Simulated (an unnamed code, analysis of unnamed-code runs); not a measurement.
# A defect in a sheet: V_Cl (site 2) in monolayer YCl3, part 2 of 3

Question: what does V_Cl (site 2) cost in monolayer YCl3, which spin state does it take, and where do its states lie against the vacuum level? Model: a cell of 32 host atoms with 1 Cl taken out, with vacuum above and below.

unnamed code; plane-wave PAW DFT, PBE; supercells relaxed in a periodic cell with vacuum, the primitive cell and the final single points with the Coulomb interaction cut along the normal.

So far. Step 4 (Band edges against the vacuum level): No search for the edges ended, so they are those of this mesh alone, and the true gap can be smaller. The valence top lies 8.39 eV and the conduction bottom 3.26 eV below the vacuum level: a gap of 5.13 eV.

### Step 5. Relaxing the neutral defect

Level of this step: plane-wave PAW DFT, PBE, fully periodic cell with vacuum; relaxation of a defect in a monolayer at fixed charge, a uniform background where charged; PAW set soft_1 (unnamed code).

Atoms start from random displacements, so no symmetry is imposed. The relaxation runs in a plain periodic cell, 17 Å high against 33 Å with the cut-off, with 14 Å between the perfect sheet and its image; that is cheaper, but a defect with a dipole feels the field of its images there. The electron count is odd, and the moment is held at 1 μB.

Contents of q0_M1.relax/input.yaml:

```yaml
crystal:
  lattice:
    - [13.96059212, -0.01668892, 0.0]
    - [-6.95462082, 12.10502624, 0.0]
    - [0.0, 0.0, 17.0]
  atoms:
    - { symbol: "Y", position: [0.35231548, 0.01906152, 0.5] }
    - { symbol: "Y", position: [0.01906152, 0.35231548, 0.5] }
    - { symbol: Cl, position: [-0.0020603, -0.0020603, 0.58817429] }
    - { symbol: Cl, position: [0.18576844, 0.3733288, 0.58812917] }
    - { symbol: Cl, position: [0.3733288, 0.18576844, 0.58812917] }
    - { symbol: Cl, position: [0.3734373, 0.3734373, 0.41182571] }
    - { symbol: Cl, position: [-0.0019518, 0.18560856, 0.41187083] }
    - { symbol: Cl, position: [0.18560856, -0.0019518, 0.41187083] }
    - { symbol: "Y", position: [0.35231548, 0.51906152, 0.5] }
    - { symbol: "Y", position: [0.01906152, 0.85231548, 0.5] }
    - { symbol: Cl, position: [-0.0020603, 0.4979397, 0.58817429] }
    - { symbol: Cl, position: [0.18576844, 0.8733288, 0.58812917] }
    - { symbol: Cl, position: [0.3733288, 0.68576844, 0.58812917] }
    - { symbol: Cl, position: [0.3734373, 0.8734373, 0.41182571] }
    - { symbol: Cl, position: [-0.0019518, 0.68560856, 0.41187083] }
    - { symbol: Cl, position: [0.18560856, 0.4980482, 0.41187083] }
    - { symbol: "Y", position: [0.85231548, 0.01906152, 0.5] }
    - { symbol: "Y", position: [0.51906152, 0.35231548, 0.5] }
    - { symbol: Cl, position: [0.4979397, -0.0020603, 0.58817429] }
    - { symbol: Cl, position: [0.68576844, 0.3733288, 0.58812917] }
    - { symbol: Cl, position: [0.8733288, 0.18576844, 0.58812917] }
    - { symbol: Cl, position: [0.8734373, 0.3734373, 0.41182571] }
    - { symbol: Cl, position: [0.4980482, 0.18560856, 0.41187083] }
    - { symbol: Cl, position: [0.68560856, -0.0019518, 0.41187083] }
    - { symbol: "Y", position: [0.85231548, 0.51906152, 0.5] }
    - { symbol: "Y", position: [0.51906152, 0.85231548, 0.5] }
    - { symbol: Cl, position: [0.4979397, 0.4979397, 0.58817429] }
    - { symbol: Cl, position: [0.68576844, 0.8733288, 0.58812917] }
    - { symbol: Cl, position: [0.8733288, 0.68576844, 0.58812917] }
    - { symbol: Cl, position: [0.8734373, 0.8734373, 0.41182571] }
    - { symbol: Cl, position: [0.68560856, 0.4980482, 0.41187083] }
basis:
  ecutwfc: 420
  xc_grid: 2
hamiltonian:
  xc: pbe
  pseudopotentials: { kind: paw, paw: { folder: soft_1 } }
kpoints:
  mp_grid: { grid: [2, 2, 1] }
magnetization:
  spin_polarized: true
  initial_magnetization: 1
  spin_locking: { lock_magnetization: hard }
scf:
  occupations: { method: fixed }
  max_iter: 100
output:
  forces: true
relax:
  f_tol: 0.02
  max_steps: 80
  random_displacement: { amplitude: 0.08, seed: 137 }
```

Launch:

```bash
$ dft run input.yaml --threads 32 --pin off --max-ram 84787MiB --backend cuda --events-out ev --progress --plain --runs-dir out --max-vram 78GiB
```

Numbers of over 12 decimals in the logs are rounded to 6 here.

The log of the run:

```text
[... repeated set-up lines and file paths are left out, and long positions are rounded to six places ...]
[...]
Crystal: 31 atoms, lattice volume = 2870.914 Å³
Basis set: ecut = 420 eV, 56207 PW (Γ), exchange–correlation on 192×192×240 points (8 copies of the dense FFT grid, shifted against one another)
Bands: 156, of which v1, the nominal top of the filled ones, is band 125 counted from 1 (124 counted from 0)
Symmetry: 1 space group operations
k-points: 4
[...]
Starting moments: Σ|m| = 1 μB on 31 of 31 sites
[...]
SCF iter   1: F=—  HF=-55691.842918 eV  |F-HF|=—  |Δ(HF+E_count)|=         —  Δρ=9.38e-3 (↑8.79e-3 ↓9.38e-3)  dr2=1.65e1  dr2_m=5.19e-2  M=1.000 μB ∫|m|=1.021 μB  β_m=0.30  ethr=3.10e-3  ⟨swp⟩=6.0  Hψ=4838  notcnv=0  defer=192
[...]
spin=Collinear: Resta preconditioning applied to the charge; magnetization (m = ρ↑ − ρ↓) channel mixes plain (no charge-response kernel on spin).
SCF iter   2: F=—  HF=-55688.112121 eV  |F-HF|=—  |Δ(HF+E_count)|=    3.73e0  Δρ=5.44e-3 (↑5.17e-3 ↓5.44e-3)  dr2=4.83e0  dr2_m=3.29e-2  M=1.000 μB ∫|m|=1.024 μB  β_m=0.47  ethr=3.10e-3  ⟨swp⟩=3.0  Hψ=1997  notcnv=0  defer=205
[...]
SCF iter   9: F=-55687.449475 eV  HF=-55687.449476 eV  |F-HF|=1.01e-7  |Δ(HF+E_count)|=   1.16e-6  Δρ=1.40e-6 (↑1.40e-6 ↓1.03e-6)  dr2=3.45e-7  dr2_m=5.56e-9  M=1.000 μB ∫|m|=1.035 μB  ethr=6.66e-10  ⟨swp⟩=3.6  Hψ=2969  notcnv=0
SCF 1 converged in 9 iterations: F = -55687.449475 eV  dr2 = 3.45e-7
[...]
relax step   1: F+E_penalty+E_count = -55687.44947549 eV  Δ(F+E_penalty+E_count) = +0.000e0 eV  max|allowed force component| = 9.278e-1 eV/Å  Δτ_max = 0.0000 Å  (9 SCF iters, dr2 threshold 1.00e-5 eV, accepted)
[...]
relax step   2: F+E_penalty+E_count = -55687.76759693 eV  Δ(F+E_penalty+E_count) = -3.181e-1 eV  max|allowed force component| = 4.389e-1 eV/Å  Δτ_max = 0.1927 Å  (6 SCF iters, dr2 threshold 5.38e-5 eV, accepted)
relax step   3: F+E_penalty+E_count = -55687.89276488 eV  Δ(F+E_penalty+E_count) = -1.252e-1 eV  max|allowed force component| = 7.879e-2 eV/Å  Δτ_max = 0.1385 Å  (7 SCF iters, dr2 threshold 1.20e-5 eV, accepted)
relax step   4: F+E_penalty+E_count = -55687.90102112 eV  Δ(F+E_penalty+E_count) = -8.256e-3 eV  max|allowed force component| = 3.078e-2 eV/Å  Δτ_max = 0.1101 Å  (8 SCF iters, accepted)
[...]
relax step   5: F+E_penalty+E_count = -55687.90195706 eV  Δ(F+E_penalty+E_count) = -9.359e-4 eV  max|allowed force component| = 9.607e-3 eV/Å  Δτ_max = 0.0336 Å  (7 SCF iters, accepted)
SCF converged after 7 iterations
[...]
E_paw        = -37681.854860  (= ΣΔE_a)
  E_vpaw       = -365.934970  (= ΣTr[D̂ρ^β])
  E_aug_tail   = 0.002615  (compensation charges beyond the density's cutoff)
  E_ewald      = 13859.095346
  E_smearing   = -0.000000  (= −TS)
  E_closure    = -0.000000  (closes the sum)
  Σ components = -55687.901957   (vs F -55687.901957, Δ=0.00e0)
--- Forces (eV/Å), atoms counted from 1 ---
  atom   1  Y      0.00041875    -0.00165998     0.00171637
  atom   2  Y      0.00079885     0.00254662     0.00198606
  atom   3  Cl     0.00059168     0.00045394    -0.00082381
  atom   4  Cl    -0.00547231    -0.00208187     0.00022611
  atom   5  Cl    -0.00171232    -0.00127692     0.00175290
  atom   6  Cl    -0.00468893     0.00297995     0.00020050
  atom   7  Cl     0.00008923     0.00003238    -0.00037880
  atom   8  Cl    -0.00033545     0.00067672    -0.00219152
  atom   9  Y      0.00960641     0.00492137    -0.00549408
  atom  10  Y     -0.00090524    -0.00435566     0.00404706
  atom  11  Cl     0.00108638    -0.00194079     0.00124212
  atom  12  Cl     0.00119119     0.00164518     0.00039617
  atom  13  Cl     0.00098125    -0.00166699     0.00807703
  atom  14  Cl     0.00201732     0.00497383    -0.00247897
  atom  15  Cl     0.00078118    -0.00106154    -0.00080038
  atom  16  Cl     0.00146457    -0.00568186    -0.00202661
  atom  17  Y     -0.00317956    -0.00736236    -0.00120617
  atom  18  Y     -0.00346432     0.00597766    -0.00086848
  atom  19  Cl    -0.00443024     0.00254501    -0.00052575
  atom  20  Cl     0.00075072    -0.00034952    -0.00011227
  atom  21  Cl    -0.00256459     0.00197489     0.00154876
  atom  22  Cl     0.00039294    -0.00071242    -0.00238041
  atom  23  Cl     0.00018270     0.00032134     0.00051020
  atom  24  Cl    -0.00423714    -0.00048465     0.00130739
  atom  25  Y     -0.00208799     0.00412022     0.00403258
  atom  26  Y      0.00911942    -0.00573450    -0.00582091
  atom  27  Cl     0.00001464    -0.00160839    -0.00098357
  atom  28  Cl     0.00047076     0.00317105    -0.00061403
  atom  29  Cl     0.00197424    -0.00041833    -0.00174023
  atom  30  Cl     0.00069926     0.00319985     0.00117796
  atom  31  Cl     0.00042666    -0.00316316     0.00028984
  max |Σ_I F_I| component: 6.51e-5 eV/Å
--- Relaxed structure (5 steps of the walk, 5 accepted, 0 SCFs on fresh bases) ---
  F+E_penalty+E_count = -55687.90195706 eV   max|allowed force component| = 9.607e-3 eV/Å
  atoms:
    - { symbol: Y, position: [0.353747, 0.020695, 0.500344] }
    - { symbol: Y, position: [0.018967, 0.350935, 0.500217] }
    - { symbol: Cl, position: [-0.004864, -0.002479, 0.585662] }
    - { symbol: Cl, position: [0.182353, 0.374905, 0.592886] }
    - { symbol: Cl, position: [0.370470, 0.190792, 0.583363] }
    - { symbol: Cl, position: [0.388192, 0.401362, 0.409262] }
    - { symbol: Cl, position: [-0.004954, 0.183487, 0.410951] }
    - { symbol: Cl, position: [0.187195, -0.003425, 0.410462] }
    - { symbol: Y, position: [0.353017, 0.527090, 0.510331] }
    - { symbol: Y, position: [0.020249, 0.852794, 0.499158] }
    - { symbol: Cl, position: [-0.006396, 0.493153, 0.589594] }
    - { symbol: Cl, position: [0.186266, 0.878625, 0.589711] }
    - { symbol: Cl, position: [0.372788, 0.685847, 0.605474] }
    - { symbol: Cl, position: [0.370829, 0.867301, 0.417604] }
    - { symbol: Cl, position: [0.001780, 0.685911, 0.412568] }
    - { symbol: Cl, position: [0.189364, 0.504327, 0.417568] }
    - { symbol: Y, position: [0.847367, 0.013875, 0.497073] }
    - { symbol: Y, position: [0.519574, 0.357761, 0.497151] }
    - { symbol: Cl, position: [0.493014, -0.003544, 0.593025] }
    - { symbol: Cl, position: [0.683801, 0.374165, 0.585598] }
    - { symbol: Cl, position: [0.865443, 0.181048, 0.583226] }
    - { symbol: Cl, position: [0.876662, 0.375324, 0.410325] }
    - { symbol: Cl, position: [0.497369, 0.187949, 0.411046] }
    - { symbol: Cl, position: [0.672390, -0.029973, 0.409154] }
    - { symbol: Y, position: [0.853387, 0.519082, 0.499111] }
    - { symbol: Y, position: [0.511731, 0.844414, 0.510298] }
    - { symbol: Cl, position: [0.504340, 0.504360, 0.589462] }
    - { symbol: Cl, position: [0.685778, 0.867110, 0.589348] }
    - { symbol: Cl, position: [0.874074, 0.685967, 0.586944] }
    - { symbol: Cl, position: [0.874660, 0.871490, 0.409297] }
    - { symbol: Cl, position: [0.688988, 0.500354, 0.409402] }
```

The job ended after 5.8 s (1 × NVIDIA GB200 with 32 threads of Arm Neoverse V2, shared host; peak memory 1.7 GiB).

In the next tables energies count from the displaced start, and moves from the positions in the input.

Relaxation path:

| step | energy less that of the first step (eV) | largest force component (eV/Å) |
| --- | --- | --- |
| 1 | 0.0000 | 0.9278 |
| 2 | -0.3181 | 0.4389 |
| 3 | -0.4433 | 0.0788 |
| 4 | -0.4515 | 0.0308 |
| 5 | -0.4525 | 0.0096 |

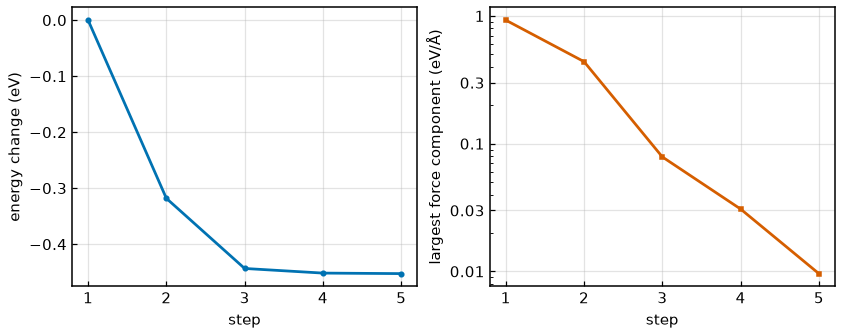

Energy and largest force along the relaxation.

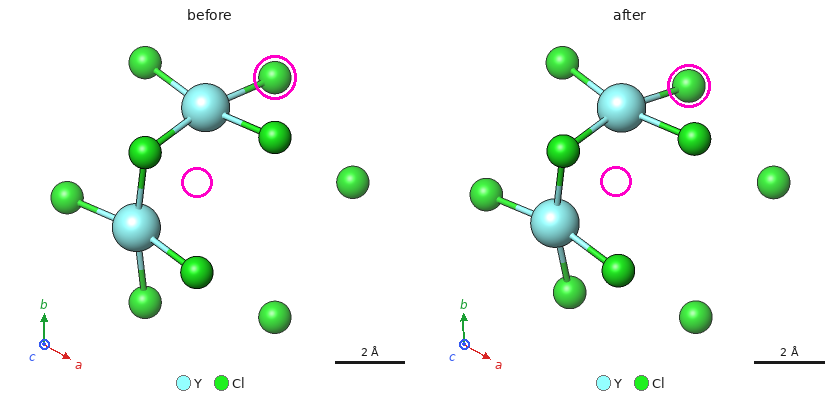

Before and after: the atoms that start within 5 Å of the centre. Cl24, which moves most, is ringed if it is among them. A ring with no atom in it marks the empty centre. Bonds to atoms that aren't drawn are left out.

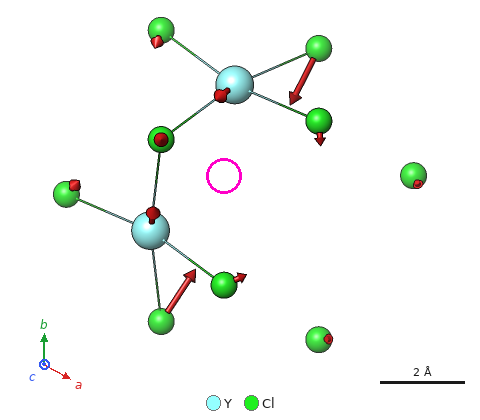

Displacements in the relaxation from the typed sites near the centre, exaggerated, the mean shift taken out; the longest in the cell stands for 0.35 Å. A ring marks the centre wherever it is empty. Bonds to atoms that aren't drawn are left out.

The atoms that moved most (Å, from the sites as typed, ahead of the random displacement, the mean shift of all atoms taken out):

| atom | dx | dy | dz | length |
| --- | --- | --- | --- | --- |
| Cl24 | 0.019 | -0.341 | -0.061 | 0.347 |
| Cl6 | 0.020 | 0.336 | -0.059 | 0.342 |
| Cl13 | 0.000 | -0.001 | 0.280 | 0.280 |
| Y26 | -0.039 | -0.097 | 0.160 | 0.191 |
| Y9 | -0.038 | 0.095 | 0.161 | 0.191 |
| Cl21 | -0.069 | -0.059 | -0.098 | 0.134 |
| Cl5 | -0.066 | 0.059 | -0.096 | 0.131 |
| Cl14 | 0.015 | -0.076 | 0.083 | 0.114 |

The relaxed structure:

```xyz
31
Lattice="13.9606 -0.0167 0.0000 -6.9546 12.1050 0.0000 0.0000 0.0000 17.0000" Properties=species:S:1:pos:R:3
Y     4.7946    0.2447    8.5058
Y    -2.1758    4.2478    8.5037
Cl   -0.0506   -0.0299    9.9562
Cl   -0.0616    4.5353   10.0791
Cl    3.8451    2.3033    9.9171
Cl    2.6281    4.8520    6.9574
Cl   -1.3452    2.2212    6.9861
Cl    2.6372   -0.0445    6.9778
Y     1.2627    6.3745    8.6756
Y    -5.6481   10.3227    8.4857
Cl   -3.5190    5.9697   10.0230
Cl   -3.5101   10.6327   10.0251
Cl    0.4345    8.2960   10.2930
Cl   -0.8547   10.4925    7.0992
Cl   -4.7454    8.3029    7.0137
Cl   -0.8638    6.1018    7.0987
Y    11.7333    0.1538    8.4502
Y     4.7654    4.3220    8.4515
Cl    6.9073   -0.0511   10.0815
Cl    6.9440    4.5179    9.9552
Cl   10.8229    2.1772    9.9149
Cl    9.6285    4.5286    6.9754
Cl    5.6365    2.2668    6.9879
Cl    9.5954   -0.3740    6.9556
Y     8.3038    6.2692    8.4849
Y     1.2715   10.2131    8.6751
Cl    3.5333    6.0969   10.0208
Cl    3.5435   10.4849   10.0190
Cl    7.4319    8.2891    9.9780
Cl    6.1499   10.5348    6.9581
Cl    6.1390    6.0453    6.9598
```

The atoms nearest to the centre after the run:

| atom | distance (Å) |
| --- | --- |
| Y9 | 2.706 |
| Y26 | 2.707 |
| Cl6 | 3.468 |
| Cl24 | 3.470 |
| Cl13 | 3.728 |
| Cl14 | 3.754 |
| Cl16 | 3.755 |
| Cl27 | 3.968 |
| Cl28 | 3.970 |

With the common shift of the atoms taken out, the largest displacement is 0.35 Å, and the sheet with its defect is 0.34 Å thicker than the perfect one.

(Continued in part 3 of 3.)

[Logs are printed without paths, hosts, clocks, repeated set-up lines and the standing remarks that a program may print on its own settings, such as how far it seeks lower states.]

[Hosts, paths, dates, database ids (printed as entryN), source tags and the programs' standing remarks are cut or masked in the printed files.]

[Maps of the electrostatic potential energy from the unnamed code leave out the sawtooth potential of an applied field or a dipole correction, so their vacuum need not be flat.]
